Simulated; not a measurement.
## BaPbO3, mode at q = (0, -0.5, -0.5) of 150.2i cm⁻¹, pattern of space group no. 127: energy from the parent against largest atomic shift, fitted and tested on a withheld row

System: BaPbO3, mode at q = (0, -0.5, -0.5) of 150.2i cm⁻¹, pattern of space group no. 127, 2 Ba, 2 Pb and 6 O in the cell. Cell as run: a = 4.281, b = 6.054, c = 6.054 Å, angles 90.0, 90.0, 90.0°, 10 atoms. From the study “BaPbO3 (Pm-3m): following an unstable mode”.

Method: DFT PBEsol, scalar-relativistic, plane waves, PAW; PAW set soft_1. Settings shared by all rows: cutoff 420 eV, Methfessel-Paxton occupations, smearing width 0.2 eV. Each path keeps the symmetry of its pattern, so a lower phase may lie along a pattern not tried. Spin-orbit coupling is left out, which can matter for the heavy elements here. A phonon run warned that its eigensolver left some bands unconverged in a pass.

Results; the value marked ? is withheld:

```tsv
largest atomic shift (Å)	energy from the parent (meV/atom)
0	0.00
0.04	-0.42
0.08	?
0.14	-4.52
0.22	-9.57
0.32	-15.33
0.45	-15.74
0.6	5.81
```

**Question.** Choose a law, fit it, and give the withheld energy from the parent (largest atomic shift = 0.08 Å).

**Law.** Measured from the parent, where it is zero, the energy is expanded in even powers of the amplitude, as for a mode whose two signs are alike. In symbols, E = c2 u² + c4 u⁴ + c6 u⁶, with energy from the parent in meV/atom.

**Fit.** Least squares on 6 rows gives c2 = -238.553, c4 = 908.895 and c6 = -559.632.

```tsv
largest atomic shift (Å)	computed	fit	computed − fit
0.04	-0.42	-0.379	-0.041
0.14	-4.52	-4.331	-0.189
0.22	-9.57	-9.480	-0.090
0.32	-15.33	-15.498	0.168
0.45	-15.74	-15.684	-0.056
0.6	5.81	5.804	0.006
```

The quadratic term is negative, so the parent is unstable along this mode; the fit's minimum lies at u = 0.391 Å, 17.2 meV/atom down.

**Prediction.** At largest atomic shift = 0.08 Å the law predicts -1.490 meV/atom. The computed value is -1.61 meV/atom, 0.120 below the prediction. The row lies between fitted rows, so this is an interpolation. The miss is about equal to the rms residual of the fit, 0.113.

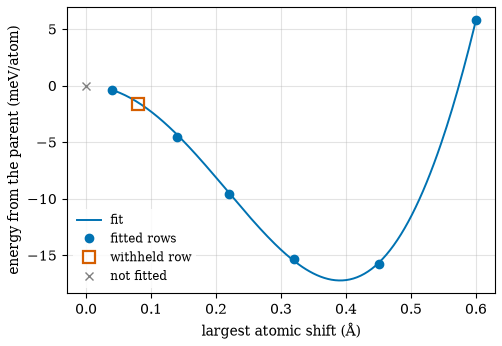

The rows, the fitted law and the withheld row.

Wall times in the study that this comes from, which may hold more runs than are used here (PBEsol, BaPbO3, cutoff 420 eV), all on 4 threads of Arm Neoverse V2, shared host:

| run | atoms | k-mesh | q-mesh | runs | wall time |
| --- | --- | --- | --- | --- | --- |
| SCF | 5 | 4×4×4 | – | 1 | 1.3 s |
| cell relaxation | 5 | 8×8×8 | – | 2 | 5.3 to 11 s each |
| DFPT phonons | 5 | 8×8×8 | – | 1 | 32 s |
| DFPT phonons | 5 | 8×8×8 | 4×4×4 | 3 | 11 min each |
| SCF | 5 | 8×8×8 | – | 2 | 1.5 s each |
| SCF | 10 | 8×8×8 | – | 24 | 4.2 to 15 s each |
| cell relaxation | 10 | 8×8×8 | – | 5 | 18 s to 1.9 min each |
| DFPT phonons | 10 | 8×8×8 | – | 1 | 11 min |
| cell relaxation | 10 | 9×9×9 | – | 1 | 42 s |
| SCF | 10 | 8×6×6 | – | 8 | 7.8 to 9.7 s each |

[Logs are printed without paths, hosts, clocks, repeated set-up lines and the standing remarks that a program may print on its own settings, such as how far it seeks lower states.]

[Hosts, paths, dates, database ids (printed as entryN), source tags and the programs' standing remarks are cut or masked in the printed files.]
